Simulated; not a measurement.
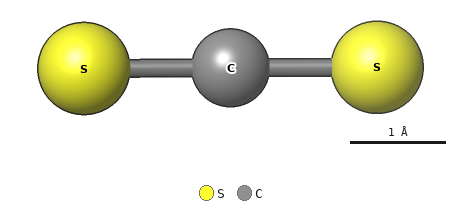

The input geometry (ball-and-stick view, seen at a tilt). Bond lengths as drawn: C–S 1.55 Å.

Single-point calculation, with input and output: CS$_{2}$

System: CS$_{2}$.
Method: RKS B3LYP-D4/6-31G.

The geometry is one partner of a complex, in the basis of both. The input adds 4 ghost centres (basis functions without nuclei or electrons, not drawn) at the places of a partner molecule, so the energy is that in the basis of the pair. The geometry comes from this level: PBE0-D4/def2-TZVP.

**What the program printed**
```
Functional definition: B3LYP
  name "B3LYP"
  cite "Stephens, Devlin, Chabalowski & Frisch, J. Phys. Chem. 98, 11623 (1994) doi:10.1021/j100096a001"
  cite "Becke, Phys. Rev. A 38, 3098 (1988) doi:10.1103/PhysRevA.38.3098"
  cite "Lee, Yang & Parr, Phys. Rev. B 37, 785 (1988) doi:10.1103/PhysRevB.37.785"
  cite "Vosko, Wilk & Nusair, Can. J. Phys. 58, 1200 (1980) doi:10.1139/p80-159"
  parameter a0 = 0.2
  parameter ax = 0.72
  parameter ac = 0.81
  exchange = (1 - a0 - ax)*slater_x + ax*b88_x + a0*exact_x
  correlation = (1 - ac)*vwn_rpa_c + ac*lyp_c
639 factors; integrals over basis functions are off by at most 6.8e-4 eV
mean field evaluation 1: about -22705.0447 eV, gradient 1.3e1 eV
mean field evaluation 2: about -22704.3865 eV, gradient 2.0e1 eV
mean field evaluation 4: about -22705.5162 eV, gradient 4.1e-1 eV
mean field evaluation 8: about -22705.5195 eV, gradient 3.2e-3 eV
mean field -22705.51951076 eV, -834.4124516665 hartree, gradient 3.2e-6 eV, S^2 0.000000; 0 other end points of the search recorded, 0 dependent functions left out
reference -22705.51973432 eV, -834.4124598823 hartree; 19, 19 occupied and 38, 38 virtual orbitals, 639 factors
Total energy: -22705.64828752 eV, -834.4171841252 hartree
```

This output came from the following input.

**The input**
```yaml
crystal:
  periodic: [false, false, false]
  atoms:
    - {symbol: S, position_ang: [1.154431, 1.090399, 2.060440]}
    - {symbol: C, position_ang: [0.045682, 0.011196, 2.092951]}
    - {symbol: S, position_ang: [-1.063094, -1.068005, 2.123876]}
basis:
  gaussian:
    orbitals: 6-31G
    ghost_atoms:
      - {symbol: C, position_ang: [0.398611, 0.404842, -1.580562]}
      - {symbol: C, position_ang: [-0.467134, -0.421638, -1.558699]}
      - {symbol: H, position_ang: [1.168653, 1.139666, -1.600961]}
      - {symbol: H, position_ang: [-1.237149, -1.156460, -1.536945]}
hamiltonian: {xc: {name: B3LYP}, dispersion: d4}
```

Launched with:
```bash
dft run in.yaml --threads 4 --pin off --events-out ev --progress --plain --max-ram 9574MiB
```

**Summary**

```json
{"quantity": "outcome", "value": "converged"}
{"quantity": "total energy", "value": "−22705.6483 eV"}
{"quantity": "mean-field energy", "value": "−22705.5197 eV"}
{"quantity": "dispersion energy", "value": "−0.1286 eV"}
{"quantity": "SCF solution under orbital rotations", "value": "stable"}
{"quantity": "hardware", "value": "4 threads of Arm Neoverse V1, 23 GiB of memory available, shared host"}
{"quantity": "peak memory", "value": "0.47 GiB"}
```

The B3LYP-D4/6-31G run behind this (3 atoms in its input) took 0.5 s (wall time) on 4 threads of Arm Neoverse V1. The machine was shared with other jobs. The program was a development build.
